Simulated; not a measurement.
**C (Fd-3m):Hf_C, thermodynamic levels from a 128-atom cell**

Aim: at which Fermi levels does Hf_C in C (Fd-3m) change its charge? The model is a cell of 128 host atoms with 1 C taken out and 1 Hf put in.

Calculated with an electronic-structure code; place-levels on PBEsol runs: charge-transition levels and formation energies with image-charge correction and potential alignment at the atomic sites; PAW set soft_1.

**Measured values to reproduce.**

“Enhanced Electron Emission Performance and Air‐Surface Stability in ScO‐Terminated Diamond for Thermionic Energy Converters” (2024, pmc:11600692) quotes from earlier work for C, diamond (bulk crystal): band gap (experimental band gap used as input) 5.47 eV [Literature experimental gap used as input, no source or temperature given; indirect gap …].

Report form: the programs' logs are mostly left out.

In doubt: warnings of the run leave room for a lower electronic state (in some of the runs), so energies may not be the lowest and differences between runs may mislead.

### Step 1. Starting point

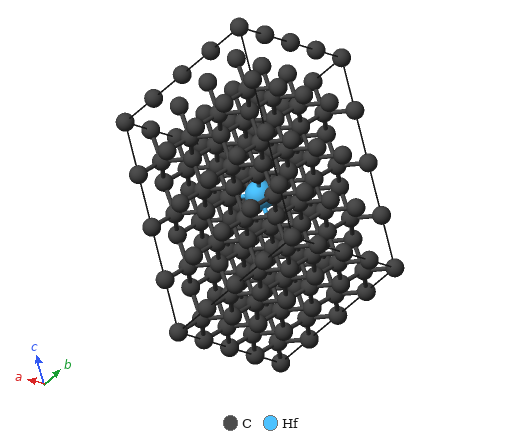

The cell as given, slightly off an axis (carbon dark grey, hafnium blue). Bonds to atoms that aren't drawn are left out. Some periodic images of atoms are drawn too.

The cell holds 128 atoms: 127 C and 1 Hf. Its edges and angles: a = 10.052 Å, b = 10.052 Å, c = 10.052 Å, α = 60.0°, β = 60.0°, γ = 60.0°. It derives from C (space group Fd-3m). Nearest the centre at fractional (0.500, 0.500, 0.500): Hf85 at 0.00 Å, C86 at 1.54 Å, C54 at 1.54 Å, C78 at 1.54 Å, C84 at 1.54 Å, C53 at 2.51 Å, C55 at 2.51 Å, C83 at 2.51 Å.

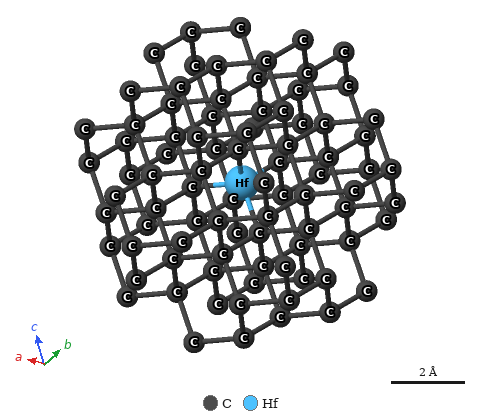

The atoms within 5 Å of the centre.

The host's dielectric constants go in as inputs: 5.87 for the electrons alone, 5.87 with the ions, from a response run on this crystal (DFPT, PBEsol) at that run's own cell.

The cell's shortest repeat is 10.1 Å.

### Step 2. The runs of each charge state

Levels follow from differences of total energies between charge states, each relaxed by itself.

Random displacements of about 0.05 Å break the site symmetry at the start, so that the relaxation can reach a distorted minimum if there is one. Forces are taken at one point at (¼, ¼, ¼). The cell holds 1 electron more than the neutral one, with a uniform background that keeps it neutral on the whole. The electron count is odd, so at least one spin is unpaired; this run locks the moment at 1 μB.

The sampling was tested on the host first: at the k-points planned (1x1x1 shifted 0.25 0.25 0.25) its energy lies 0.034 eV an atom from the dense-mesh value, so the final energies take a denser sampling.

One state's input; the others differ in charge, spin, start and seed, and in occupations where the table says so.

Input file qm1_M1.relax/input.yaml:

```yaml
crystal:
  lattice:
    - [0.0, 7.10752372, 7.10752372]
    - [7.10752372, 0.0, 7.10752372]
    - [7.10752372, 7.10752372, 0.0]
  atoms:
    - { symbol: C, position: [0.0, 0.0, 0.0] }
    - { symbol: C, position: [0.0625, 0.0625, 0.0625] }
[... 50 atom lines left out ...]
    - { symbol: C, position: [0.25, 0.5, 0.5] }
    - { symbol: C, position: [0.3125, 0.5625, 0.5625] }
    - { symbol: C, position: [0.25, 0.5, 0.75] }
    - { symbol: C, position: [0.3125, 0.5625, 0.8125] }
[... 4 atom lines left out ...]
    - { symbol: C, position: [0.25, 0.75, 0.5] }
[... 15 atom lines left out ...]
    - { symbol: C, position: [0.5, 0.25, 0.5] }
    - { symbol: C, position: [0.5625, 0.3125, 0.5625] }
    - { symbol: C, position: [0.5, 0.25, 0.75] }
    - { symbol: C, position: [0.5625, 0.3125, 0.8125] }
[... 2 atom lines left out ...]
    - { symbol: C, position: [0.5, 0.5, 0.25] }
    - { symbol: C, position: [0.5625, 0.5625, 0.3125] }
    - { symbol: Hf, position: [0.5, 0.5, 0.5] }
    - { symbol: C, position: [0.5625, 0.5625, 0.5625] }
    - { symbol: C, position: [0.5, 0.5, 0.75] }
[... 3 atom lines left out ...]
    - { symbol: C, position: [0.5, 0.75, 0.25] }
    - { symbol: C, position: [0.5625, 0.8125, 0.3125] }
    - { symbol: C, position: [0.5, 0.75, 0.5] }
[... 15 atom lines left out ...]
    - { symbol: C, position: [0.75, 0.25, 0.5] }
[... 5 atom lines left out ...]
    - { symbol: C, position: [0.75, 0.5, 0.25] }
[... 1 atom line left out ...]
    - { symbol: C, position: [0.75, 0.5, 0.5] }
[... 10 atom lines left out ...]
    - { symbol: C, position: [0.8125, 0.8125, 0.8125] }
  host:
    repeats: [4, 4, 4]
    atoms:
      - { symbol: C, position: [0.0, 0.0, 0.0] }
      - { symbol: C, position: [0.25, 0.25, 0.25] }
total_charge: -1
basis:
  ecutwfc: 420
  xc_grid: 2
hamiltonian:
  xc: pbesol
  pseudopotentials: { kind: paw, paw: { folder: soft_1 }, xc_functional: pbe }
kpoints:
  mp_grid: { grid: [1, 1, 1], shift: [0.25, 0.25, 0.25] }
magnetization:
  spin_polarized: true
  initial_magnetization: 1
  spin_locking: { lock_magnetization: hard }
scf:
  occupations: { method: fixed }
  max_iter: 100
output:
  forces: true
  charged_corrections:
    epsilon: 5.87
    static_epsilon: 5.87
    defect_position: [0.5, 0.5, 0.5]
relax:
  f_tol: 0.02
  max_steps: 80
  random_displacement: { amplitude: 0.05, seed: 563 }
checkpoint:
  write: "../qm1_M1.relax.run"
  compress: false
  write_wavefunctions: true
  write_every: 100000
```

The run is started by

```console
> dft run input.yaml --threads 4 --pin off --max-ram 7536MiB --backend cpu --events-out ev --progress --plain --runs-dir out
```

Defect states can disperse in a cell of this size, so the energy is taken again at a 2×2×2 shifted mesh, on the relaxed structure.

The run of this state that the levels use, under PBEsol:

Input file qm1_M1.point/input.yaml:

```yaml
crystal:
  checkpoint: "../qm1_M1.relax.run"
  host: checkpoint
total_charge: -1
basis:
  ecutwfc: 420
  xc_grid: 2
hamiltonian:
  xc: pbesol
  pseudopotentials: { kind: paw, paw: { folder: soft_1 }, xc_functional: pbe }
kpoints:
  mp_grid: { grid: [2, 2, 2], shift: [0.5, 0.5, 0.5] }
magnetization:
  spin_polarized: true
  initial_magnetization: 1
  spin_locking: { lock_magnetization: hard }
scf:
  occupations: { method: fermi_dirac, width: 0.01 }
  max_iter: 100
output:
  forces: true
  eigenvalues: true
  charged_corrections:
    epsilon: 5.87
    static_epsilon: 5.87
    defect_position: [0.5, 0.5, 0.5]
  eigenstates: { localisation: true }
  populations: true
  efg: {}
  band_densities: [{ bands: [v1, v1] }, { bands: [c1, c1] }]
  write_density: true
  write_potential: true
  volumetric_format: npy
  elf: true
checkpoint:
  read: "../qm1_M1.relax.run"
  write: "../qm1_M1.point.run"
  compress: false
  write_wavefunctions: false
  write_every: 100000
```

Relaxations under PBEsol at one point at (¼, ¼, ¼); times on 4 threads of Arm Neoverse V1, shared host:

| charge | moment (μB) | occupations | outcome | steps | largest displacement against the far atoms (Å) | time |
| --- | --- | --- | --- | --- | --- | --- |
| −1 | 1 | fixed | converged | 9 | 0.39 | 5.6 min |
| 0 | 0 | fixed | converged | 10 | 0.44 | 2.7 min |
| +1 | 1 | fixed | converged | 15 | 0.47 | 9 min |

Single points under PBEsol at a 2×2×2 shifted mesh; times on 4 threads of Arm Neoverse V1, shared host:

| charge | moment (μB) | occupations | outcome | time |
| --- | --- | --- | --- | --- |
| −1 | 1 | fermi-dirac | converged | 5.1 min |
| 0 | 0 | fermi-dirac | converged | 2.2 min |
| +1 | 1 | fermi-dirac | converged | 4.6 min |

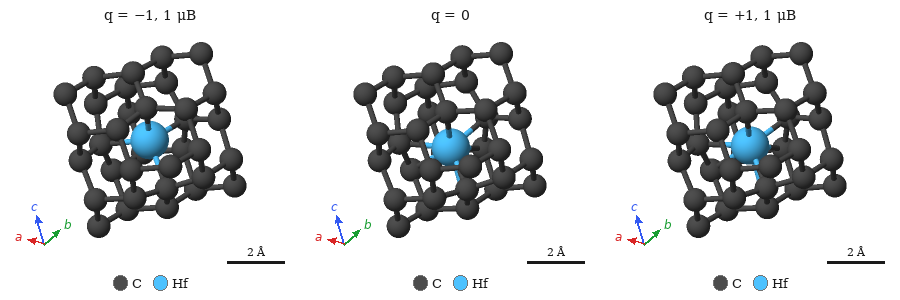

The structures near the centre after relaxation with PBEsol, by charge.

Distances (Å) from Hf85 to the nearest atoms after relaxation with PBEsol:

| charge | moment (μB) | 1. | 2. | 3. | 4. | 5. | 6. |
| --- | --- | --- | --- | --- | --- | --- | --- |
| −1 | 1 | C 1.90 | C 1.90 | C 1.91 | C 1.92 | C 2.54 | C 2.54 |
| 0 | 0 | C 1.87 | C 1.87 | C 1.87 | C 2.08 | C 2.24 | C 2.24 |
| +1 | 1 | C 1.89 | C 1.89 | C 1.89 | C 2.07 | C 2.24 | C 2.24 |

### Step 3. place-levels, PBEsol

A charged cell interacts with its images and the background, and its potential has another zero than the host's. place-levels removes the first by a point-charge model, screened by the static dielectric constant since the ions have relaxed around the charge, and the second by comparing potentials at atoms far from the defect.

The host is a run of the defect-free crystal in the same cutoffs, grids and k-points, so that basis and sampling errors cancel in part in the differences. The host is run in a cell of 2 atoms on a matching mesh. Its band edges are searched through the zone by a band path, so the gap is smaller than, or equal to, that on the mesh. Chemical potentials are energies per atom of C (diamond) and Hf (hcp), run with the same functional and cutoff. Carbon is taken as diamond, which semilocal functionals can put about 0.1 eV an atom over graphite.

Input file levels.point.yaml:

```yaml
host:
  run: host.point.run
states: [qm1_M1.point.run, q0.point.run, qp1_M1.point.run]
geometry_from:
  qm1_M1.point.run: qm1_M1.relax.run
  q0.point.run: q0.relax.run
  qp1_M1.point.run: qp1_M1.relax.run
  host.point.run: host.relax.run
chemical_potentials:
  C:
    energy: -246.668769
    dataset: "<sha256 of the dataset>"
  Hf:
    energy: -15598.803721
    dataset: "<sha256 of the dataset>"
epsilon: 5.87
static_epsilon: 5.87
vertical:
  - { from: qm1_M1.point.run, to: qm1_M1.point_neutral.run }
  - { from: qp1_M1.point.run, to: qp1_M1.point_neutral.run }
```

The run is started by

```console
> dft place-levels levels.point.yaml -- --threads 4 --pin off --max-ram 7536MiB
```

It took 0.56 s on 4 threads of Arm Neoverse V1, shared host.

Levels between the charges placed, in eV above the valence top:

|  | gap (eV) | (+1/0) | (0/−1) |
| --- | --- | --- | --- |
| PBEsol | 4.02 | 0.22 | 4.02 |

Corrections by state:

| charge | moment (μB) | image terms and alignment (eV) | band filling (eV) | ε used | over the lowest of its charge, as the program ranks them, band filling apart (eV) |
| --- | --- | --- | --- | --- | --- |
| +1 | 1.0 | 0.819 | - | 5.87 | 0.000 |
| 0 | 0.0 | 0.000 | - | - | 0.000 |
| −1 | 1.0 | -0.146 | -0.104 | 5.87 | 0.000 |

The charged structures listed were also run neutral, and place-levels reads from each pair, by the potential or the spins, how wide the charge is by which they differ; that can be the carrier of either run.

| charge | rms radius (Å) | spread where it is widest against the cell (Å) | wide from (Å) | reading |
| --- | --- | --- | --- | --- |
| +1 | 2.6 | 1.62 | 1.42 | wide |
| −1 | 2.3 | 1.38 | 1.42 | narrow |

The neutral runs of these pairs need not share the spin of the lowest neutral state, and very wide values only mean spread over the cell.

From the program's caveats on the states, each cut to its opening words:

- charge +1 (1 μB): it parts from the run at its places by a charge that spreads by about 1.6 Å along one vector (1.4 Å or more is wide), by its potential at epsilon 5.87, taken [...]
- charge 0: its alignment with the host at atomic sites is doubtful: the mean over the far sites moves by +0.0503 eV from their farther parts to their nearer, more than [...]
- charge −1 (1 μB): a band-filling correction moves a carrier to the host's band edge, which changes its energy by -0.104 eV
- charge −1 (1 μB): its alignment with the host at atomic sites is doubtful: the mean over the far sites moves by +0.0612 eV from their farther parts to their nearer, more than [...]

Chemical potentials of the elements' reference phases, run alike. Formation energy by charge state (elemental references; gap 4.02 eV):

| charge | at valence top (eV) | at conduction bottom (eV) | correction included (eV) |
| --- | --- | --- | --- |
| +1 | 13.19 | 17.21 | 0.82 |
| 0 | 13.41 | 13.41 | 0.00 |
| −1 | 17.43 | 13.41 | -0.25 |

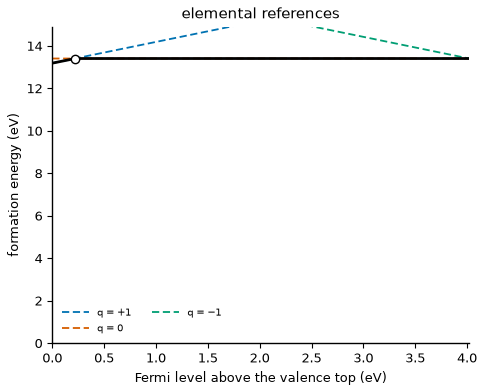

Formation energy against Fermi level; the thick line follows the lowest charge state and circles mark the transition levels.

### Step 4. The same at the relaxations' own k-points

The relaxations' own energies give the levels at their sampling, for comparison.

Input file levels.relax_mesh.yaml:

```yaml
host:
  run: host.relax.run
states: [qm1_M1.relax.run, q0.relax.run, qp1_M1.relax.run]
chemical_potentials:
  C:
    energy: -246.668769
    dataset: "<sha256 of the dataset>"
  Hf:
    energy: -15598.803721
    dataset: "<sha256 of the dataset>"
```

The run is started by

```console
> dft place-levels levels.relax_mesh.yaml -- --threads 4 --pin off --max-ram 7536MiB
```

Wall time 0.18 s (4 threads).

Levels between neighbouring charges, in eV above the valence top:

|  | gap (eV) | (+1/0) | (0/−1) |
| --- | --- | --- | --- |
| one point at (¼, ¼, ¼) | 4.01 | 0.16 | 4.07 |
| a 2×2×2 shifted mesh | 4.02 | 0.22 | 4.02 |

Going from one point at (¼, ¼, ¼) to a 2×2×2 shifted mesh moves the levels that carry no band-filling term by up to 0.06 eV and formation energies against the elements by up to 0.86 eV; band-filling terms, which differ between samplings, are in these energies.

### Step 5. Outcome

- gap of the host: 4.02 eV (PBEsol)
- level (plus 1/0): 0.22 eV above the valence top
- level (0/minus 1): 4.02 eV above the valence top, at the conduction bottom (4.12 eV above the valence top without the band-filling term)
- lowest of the charges placed, just above the valence top (0.02 eV): +1
- lowest of the charges placed, just below the conduction bottom (0.02 eV): 0
- lowest formation energy at mid-gap of the charges run, elemental references: 13.41 eV

In words: Of the charges placed (−1, 0 and +1), the lowest changes at 0.22 eV (+1/0) above the valence top, in a gap of 4.02 eV. (+1/0) lies nearer to a band edge than the share of the finite-size correction in it (0.82 eV), and that correction holds for a localised charge alone. Charges above +1 were not placed, so these runs say nothing of levels that involve them. States placed: +1 at 1 μB; 0 at 0 μB; −1 at 1 μB. Other spin states or structures, where not listed, weren't placed. The program finds carriers beyond a band edge of the host and adds a band-filling term at charge −1 (-0.10 eV); steps to such a charge show no bound level, and a defect level inside a band would be read the same way. Hf is taken at its element; compounds, which aren't counted here, bound the chemical potentials and would shift these formation energies. Going from one point at (¼, ¼, ¼) to a 2×2×2 shifted mesh moves the levels that carry no band-filling term by up to 0.06 eV and formation energies against the elements by up to 0.86 eV; band-filling terms, which differ between samplings, are in these energies. The program doubts the alignment of potentials for at least one state, a sign that the cell is small. What this leaves open: PBEsol makes the gap too small and tends to spread out bound carriers; spin–orbit coupling, which can matter with heavy atoms, is left out; force components of up to 0.46 eV/Å remain in a run at the final settings.

Computed beside measured:

| quantity | measured | PBEsol |
| --- | --- | --- |
| band gap (least gap of the host) (eV) | 5.47 | 4.02 (-1.45 eV) |

Measured values from pmc:11600692 (2024).

**Verdict.** The band gap is off by -1.45 eV. Local and semilocal functionals usually give gaps below the measured ones. Zero-point and thermal motion shift the measured gap.

[Logs are printed without paths, hosts, clocks, repeated set-up lines and the standing remarks that a program may print on its own settings, such as how far it seeks lower states.]

[Hosts, paths, dates, database ids (printed as entryN), source tags and the programs' standing remarks are cut or masked in the printed files.]

[Where a table of states has a column of steps, it counts the stored structures, which are thinned; the runs took as many ionic steps or more.]

[A defect's name tells the site on which it was built; relaxed atoms can leave that site.]

[For some hosts the program warned that the k-mesh of the response run may be too coarse for force constants and the static dielectric constant; such warnings are not shown here.]
